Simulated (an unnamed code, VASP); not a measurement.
**AlSi27C26 (Moissanite 3C): VASP beside the unnamed code**

One calculation is typed for both programs; each brings its own data sets and cutoff. How far apart do they land? The structure shown is the end of the VASP relaxation below.

Main program and level: unnamed code; plane waves, with VASP 6.6.1 beside it; single point at PBEsol.

## 1. Starting point

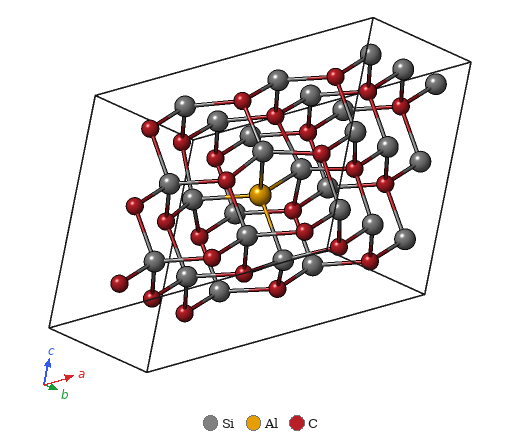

Start, viewed slightly off an axis; silicon grey, aluminium orange, carbon red.

The cell holds 54 atoms: 27 Si, 1 Al and 26 C. Cell: a = 9.245 Å, b = 9.245 Å, c = 9.245 Å, α = 60.0°, β = 60.0°, γ = 60.0°. It derives from SiC (Moissanite 3C). Nearest the centre at fractional (0.250, 0.250, 0.250): Al28 at 0.01 Å, Si5 at 2.21 Å, Si14 at 2.22 Å, Si13 at 2.22 Å, Si11 at 2.22 Å, C49 at 3.13 Å, C47 at 3.13 Å, C31 at 3.13 Å.

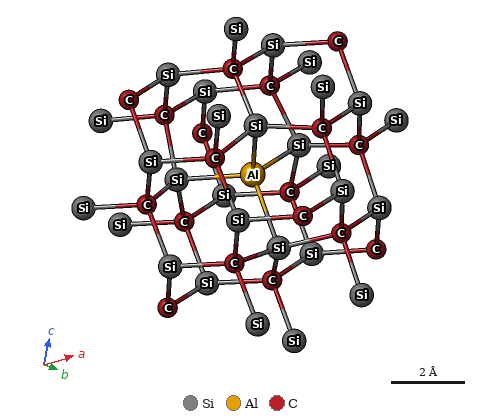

The atoms within 5 Å of the centre.

## 2. VASP: relaxation, PBEsol

This run makes the geometry at which the two programs are then compared.

Lines of VASP's logs that name or quote its potential files are left out.

Contents of INCAR:

```
SYSTEM = AlSi27C26
PREC = Normal
ENCUT = 400
EDIFF = 1E-05
NELM = 120
ISMEAR = 0
SIGMA = 0.05
LREAL = Auto
ALGO = Fast
GGA = PS
NBANDS = 152
ISPIN = 2
MAGMOM = 0 0 0 0 0.6 0 0 0 0 0 0.6 0 0.6 0 0 0 0 0 0 0 0 0 0 0 0 0 0 0.6 0 0 0 0 0 0 0 0 0 0 0 0 0 0 0 0 0 0 0 0 0 0 0 0 0 0
LORBIT = 11
LWAVE = True
LCHARG = .TRUE.
KPAR = 4
NCORE = 2
IBRION = 2
NSW = 50
ISIF = 2
EDIFFG = -0.03
POTIM = 0.4
MAXMIX = 40
ISYM = 0
```

Contents of POSCAR:

```
AlSi27C26
1.0
    0.0000000000      6.5370000000      6.5370000000
    6.5370000000      0.0000000000      6.5370000000
    6.5370000000      6.5370000000      0.0000000000
Si Al C
27 1 26
Direct
    0.0000000000      0.0000000000      0.0000000000
    0.0000000000      0.0000000000      0.3333333300
    0.0000000000      0.0000000000      0.6666666700
    0.0000000000      0.3333333300      0.0000000000
    0.0019741400      0.3256413900      0.3303551100
    0.0000000000      0.3333333300      0.6666666700
    0.0000000000      0.6666666700      0.0000000000
    0.0000000000      0.6666666700      0.3333333300
    0.0000000000      0.6666666700      0.6666666700
    0.3333333300      0.0000000000      0.0000000000
    0.3348046900      0.9977979200      0.3309020100
    0.3333333300      0.0000000000      0.6666666700
    0.3363351500      0.3339293900      0.9964033600
    0.3304912700      0.3431231900      0.3303972200
    0.3333333300      0.3333333300      0.6666666700
    0.3333333300      0.6666666700      0.0000000000
    0.3333333300      0.6666666700      0.3333333300
    0.3333333300      0.6666666700      0.6666666700
    0.6666666700      0.0000000000      0.0000000000
    0.6666666700      0.0000000000      0.3333333300
    0.6666666700      0.0000000000      0.6666666700
    0.6666666700      0.3333333300      0.0000000000
    0.6666666700      0.3333333300      0.3333333300
    0.6666666700      0.3333333300      0.6666666700
    0.6666666700      0.6666666700      0.0000000000
    0.6666666700      0.6666666700      0.3333333300
    0.6666666700      0.6666666700      0.6666666700
    0.2480828000      0.2469096500      0.2501844600
    0.2557119300      0.2469552000      0.5805145300
    0.2491738000      0.2585779500      0.9140297800
    0.2532790500      0.5780681200      0.2539463200
    0.2500000000      0.5833333300      0.5833333300
    0.2452093700      0.5819687600      0.9187701600
    0.2566404700      0.9145682500      0.2456664700
    0.2499150300      0.9207582500      0.5784877600
    0.2500000000      0.9166666700      0.9166666700
    0.5880485000      0.2426155300      0.2470579800
    0.5833333300      0.2500000000      0.5833333300
    0.5832609200      0.2565936800      0.9132587300
    0.5833333300      0.5833333300      0.2500000000
    0.5833333300      0.5833333300      0.5833333300
    0.5833333300      0.5833333300      0.9166666700
    0.5858864400      0.9115043400      0.2486330000
    0.5833333300      0.9166666700      0.5833333300
    0.5833333300      0.9166666700      0.9166666700
    0.9201329100      0.2518121600      0.2529691100
    0.9256928400      0.2425324300      0.5799459100
    0.9166666700      0.2500000000      0.9166666700
    0.9107466100      0.5805262900      0.2542729100
    0.9166666700      0.5833333300      0.5833333300
    0.9166666700      0.5833333300      0.9166666700
    0.9166666700      0.9166666700      0.2500000000
    0.9166666700      0.9166666700      0.5833333300
    0.9166666700      0.9166666700      0.9166666700
```

Contents of KPOINTS:

```
Automatic mesh
0
Gamma
2 2 2
0 0 0
```

Potentials, in the order of the species: Si, Al and C (PBE family, release 64).

Launch:

```sh
$ mpirun -np 8 vasp_std
```

Numbers of over 12 decimals in the logs are rounded to 6 here.

The log of the run:

```text
[banner, memory and clock lines left out]
running    8 mpi-ranks, on    1 nodes
[...]
|                                                                             |
|               ----> ADVICE to this user running VASP <----                  |
|                                                                             |
|     You enforced a specific xc type in the INCAR file but a different       |
|     [... a line on the potential file left out ...]
|     I HOPE YOU KNOW WHAT YOU ARE DOING!                                     |
|                                                                             |

 LDA part: xc-table for (Slater+PW92), standard interpolation
 POSCAR, INCAR and KPOINTS ok, starting setup
[...]
entering main loop
       N       E                     dE             d eps       ncg     rms          rms(c)
DAV:   1     0.499620221513E+03    0.49962E+03   -0.82444E+04  4864   0.103E+03
DAV:   2    -0.396177330364E+03   -0.89580E+03   -0.84761E+03  5944   0.208E+02
[...]
1 F= -.41001226E+03 E0= -.41000558E+03  d E =-.410012E+03  mag=     0.2456
[... from here on, the cycles between the ionic steps are left out ...]
   2 F= -.41561480E+03 E0= -.41560664E+03  d E =-.560254E+01  mag=     0.0200
   5 F= -.41640702E+03 E0= -.41640367E+03  d E =-.409846E+00  mag=     1.0901
   6 F= -.41642132E+03 E0= -.41641782E+03  d E =-.424142E+00  mag=     1.0667
   7 F= -.41647010E+03 E0= -.41646751E+03  d E =-.487791E-01  mag=     1.0418
   8 F= -.41647032E+03 E0= -.41646786E+03  d E =-.490034E-01  mag=     1.0391
   9 F= -.41647765E+03 E0= -.41647527E+03  d E =-.732936E-02  mag=     1.0361
  10 F= -.41647817E+03 E0= -.41647580E+03  d E =-.784220E-02  mag=     1.0355
  11 F= -.41648102E+03 E0= -.41647850E+03  d E =-.285610E-02  mag=     1.0352
  12 F= -.41648154E+03 E0= -.41647889E+03  d E =-.337725E-02  mag=     1.0404
  13 F= -.41648311E+03 E0= -.41648062E+03  d E =-.156602E-02  mag=     1.0384
  14 F= -.41648322E+03 E0= -.41648079E+03  d E =-.167981E-02  mag=     1.0352
  15 F= -.41648381E+03 E0= -.41648148E+03  d E =-.588745E-03  mag=     1.0325
 trial-energy change:   -0.000589  1 .order   -0.000572   -0.001030   -0.000114
 step:   1.3218(harm=  1.3218)  dis= 0.00298  next Energy=  -416.483802 (dE=-0.579E-03)
 reached required accuracy - stopping structural energy minimisation
 writing wavefunctions
```

Hardware: 8 MPI ranks of Intel Xeon 6975P-C (Granite Rapids), shared host.

OUTCAR, selected parts (step 2):

```text
  FREE ENERGIE OF THE ION-ELECTRON SYSTEM (eV)
  ---------------------------------------------------
  free  energy   TOTEN  =      -416.4838115655 eV

  energy  without entropy=     -416.4791552930  energy(sigma->0) =     -416.48148343

 reached required accuracy - stopping structural energy minimisation

 magnetization (x)
# of ion       s       p       d       tot
------------------------------------------
    1       -0.000   0.000   0.000  -0.000
    2        0.000   0.000   0.000   0.000
    3        0.000   0.000   0.000   0.000
    4        0.000   0.000   0.000   0.000
    5        0.003   0.039   0.000   0.042
    6        0.000   0.000   0.000   0.000
    7        0.000   0.000   0.000   0.000
    8        0.000   0.000   0.000   0.000
    9        0.000   0.000   0.000   0.000
   10        0.000   0.000   0.000   0.000
   11        0.003   0.039   0.000   0.042
   12        0.000   0.000   0.000   0.000
   13        0.003   0.039   0.000   0.042
[...]
--------------------------------------------------
tot          0.032   0.484   0.000   0.516
```

(Part 1 of 2 ends here.)

[Lines on the potential files, build, host, timing and source positions are cut from VASP's logs without a mark.]

[Logs are printed without paths, hosts, clocks, repeated set-up lines and the standing remarks that a program may print on its own settings, such as how far it seeks lower states.]

[Hosts, paths, dates, database ids (printed as entryN), source tags and the programs' standing remarks are cut or masked in the printed files.]
